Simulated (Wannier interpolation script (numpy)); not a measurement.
# Hall conductivity of ferromagnetic Fe₄N

Fe₄N, cubic, space group Pm3̄m (No. 221), with a = 3.674 Å. The ferromagnetic state has a spin moment of 9.34 μB a primitive cell. PBE with spin–orbit coupling in Quantum ESPRESSO, Wannier interpolation from 4 × 4 × 4 to 56 × 56 × 56 k-points, with Fermi occupations at 300 K. Moments lie along a body diagonal of the cube. Positive values count along the magnetisation (the majority spins point the other way).

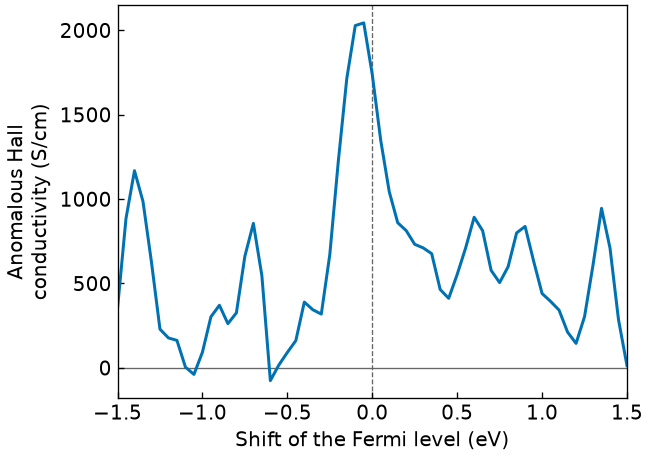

## Questions

1. How large is the anomalous Hall conductivity at the Fermi level?
2. Where does the curve lie farthest from zero?
3. Would a small change of filling matter?

## Answers

1. 1740 S/cm.
2. At −0.05 eV, where it reaches 2040 S/cm.
3. Yes: within ±0.1 eV the value runs from 1040 to 2040 S/cm.

Other potentials or Wannier functions can move such values by a tenth or more. Small kinks in the curve can come from the finite mesh. Moving along the axis means filling or emptying the same bands, so it only hints at what an alloy would do. Impurity scattering (skew scattering, side jump) isn't included.

Values given without a source come from calculations.

Wall times in the study that this comes from, which may hold more runs than are used here (PBE, spin-orbit, Fe4N, 5 atoms, cutoff 1047.6 eV), on shared hosts:

| program | run | k-mesh | hardware | wall time |
| --- | --- | --- | --- | --- |
| Quantum ESPRESSO's pw.x | SCF | 6×6×6 | 4 MPI ranks of Arm Neoverse V1 | 3.3 min |
| Quantum ESPRESSO's pw.x | states at fixed density | 4×4×4 | 4 MPI ranks of Arm Neoverse V1 | 9.7 min |
| Wannier interpolation script | sums over meshes up to 56×56×56 | 4×4×4 | 4 threads of Arm Neoverse V1 | 4.3 min |

Each time is that of one step. Some steps read the files of earlier runs, which need not all be listed here.
